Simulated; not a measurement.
Input file:

```
crystal:
  lattice:
    - [3.4235833799, 0.0, 0.0]
    - [-1.71179169, 2.964910179, 0.0]
    - [0.0, 0.0, 5.402587]
  atoms:
    - { symbol: "Y", position: [0.66666667, 0.33333333, 0.5] }
    - { symbol: Zr, position: [0.33333333, 0.66666667, 0.0] }
basis:
  ecutwfc: 420
  fft_grid_basis: typed
kpoints:
  mp_grid: { grid: [12, 12, 6] }
hamiltonian:
  xc: lda
scf:
  occupations: { method: gaussian, width: 0.05 }
output:
  forces: true
  stress: true
  eigenvalues: true
  bader: true
  write_density: true
  volumetric_format: npy
  elf: true
```

Run with:

```sh
dft run input.yaml --threads 1 --pin off --max-ram 2560MiB --backend cpu --events-out ev --progress --plain --runs-dir out
```

The picture shows the conventional cell (a = 3.42 Å, b = 3.42 Å, c = 5.40 Å, α = 90.00°, β = 90.00°, γ = 120.00°).

Space group P-6m2; the calculation finds a residual pressure of about −5 GPa at this fixed cell. The cell comes from a database of computed structures, not from a measurement.

Level of theory: DFT LDA, scalar-relativistic, plane waves, PAW.

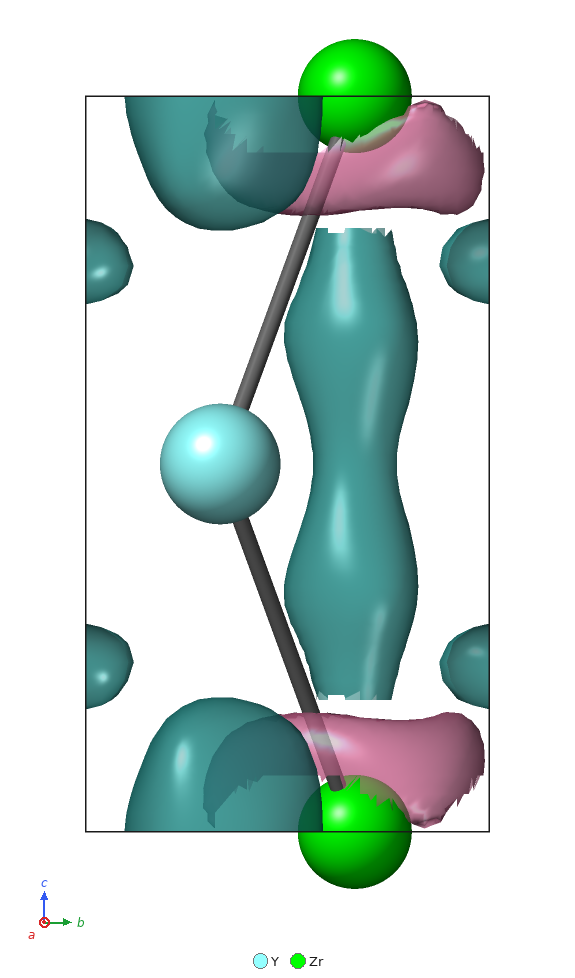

YZr. Density of the crystal less the sum of free-atom densities: teal surfaces at +0.02 and pink ones at −0.02 e/Å³, in the conventional cell seen along the a axis (the regions close to the nuclei are left out). Cores are masked to 1.0 Å (Y) and 1.0 Å (Zr).

Core electrons are frozen (PAW), so the fields are smoothed inside the atomic spheres.

### Describe the bonding charge.

Y–Zr (3.35 Å): Δρ is about zero at the midpoint. Y–Y (3.42 Å): Δρ is −0.008 e/Å³ at the midpoint. Zr–Zr (3.42 Å): Δρ is +0.009 e/Å³ at the midpoint. Over the whole cell, outside the masked cores, the largest gain, 0.05 e/Å³, lies 1.9 Å from a zirconium nucleus, and the largest loss lies at the edge of the masked core of Zr. The rearranged charge, half the integral of |Δρ|, is about 0.17 e an atom.

Cost of the run: 13 s on 1 thread of Arm Neoverse V2 (shared host), peak memory 0.37 GiB.
